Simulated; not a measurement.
# O₂ (singlet): inputs that go wrong

2 inputs are run for O₂ (singlet) as typed; the log has to tell whether the result can be used and what must change.

Program: an electronic-structure code, Gaussian basis. Level of theory: the settings change from run to run. These are calculated values, not measurements.

1 further run of the same task is left out (set aside as unsound or not needed).

**1. The geometry**

The geometry is a PBE0/def2-TZVP stationary point (not a proven minimum).

2 atoms, charge 0, spin multiplicity 1.

Atoms are counted from 1 here; the program's logs count them from 0.

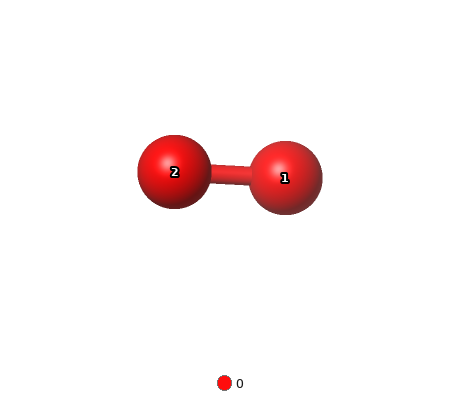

The structure; oxygen red; atoms are numbered from 1 in the order of the file.

**2. Attempt 1**

Input file in.yaml:

```yaml
crystal:
  periodic: [false, false, false]
  atoms:
    - {symbol: O, position_ang: [0.000000, 0.000000, 0.000000]}
    - {symbol: O, position_ang: [0.000000, 0.000000, 1.192971]}
basis:
  gaussian: {orbitals: STO-3G, fitting: {mean_field: def2-universal-jkfit}}
magnetization: {spin_polarized: false}
correlation: {method: fic_mrcisd_q, electrons: all}
output: {forces: true}
```

On the command line:

```
dft run in.yaml --threads 1 --pin off --events-out ev --progress --plain --max-ram 2176MiB
```

Standard output:

```text
Error: this correlation method needs an active space: name one as the reference
```

Wall time 0.03 s (1 thread of Arm Neoverse V1, shared host).

**Diagnosis.** The run was refused. This method needs an active space and has none. Cure: add an active_space block.

**3. Attempt 2**

Input file in.yaml:

```yaml
crystal:
  periodic: [false, false, false]
  atoms:
    - {symbol: O, position_ang: [0.000000, 0.000000, 0.000000]}
    - {symbol: O, position_ang: [0.000000, 0.000000, 1.192971]}
basis:
  gaussian: {orbitals: cc-pVTZ}
correlation: {active_space: {ras: {orbitals: [6, 0, 52], electrons: 9, max_holes: 2, max_particles: 2}, fixed_orbitals: true}}
output: {forces: true}
```

Same command.

Standard output:

```text
Functional definition: HF
  name "HF"
  cite "Fock, Z. Phys. 61, 126 (1930) doi:10.1007/BF01340294"
  parent pbe
  exchange = exact_x
  correlation = 0
373 factors; integrals over basis functions are off by at most 7.2e-4 eV
mean field evaluation 1: about -4069.9876 eV, gradient 1.9e1 eV
mean field evaluation 2: about -4069.9916 eV, gradient 1.9e1 eV
mean field evaluation 4: about -4070.5926 eV, gradient 1.2e0 eV
mean field evaluation 8: about -4070.5968 eV, gradient 5.1e-4 eV
mean field evaluation 16: about -4070.5968 eV, gradient 9.1e-4 eV
mean field -4070.59676379 eV, -149.5916719197 hartree, gradient 1.7e-6 eV, S^2 0.000000; 2 other end points of the search recorded, 0 dependent functions left out
reference -4070.59676379 eV, -149.5916719197 hartree; 8, 8 occupied and 52, 52 virtual orbitals, 373 factors
Error: 9 electrons in 58 orbitals form no window around the highest filled level of the reference
```

Wall time 0.21 s (1 thread of Arm Neoverse V1, shared host).

**Diagnosis.** The run stopped with an error. The electron count of the restricted space is wrong. Fix: count the correlated electrons again.

**4. How the runs ended**

```
attempt                  level                ended                                                cause    time
      1  'fic_mrcisd_q'/STO-3G              refused       this method needs an active space and has none  0.03 s
      2           CISD/cc-pVTZ  stopped by an error  the electron count of the restricted space is wrong  0.21 s
```

1 refused, 1 stopped by an error.
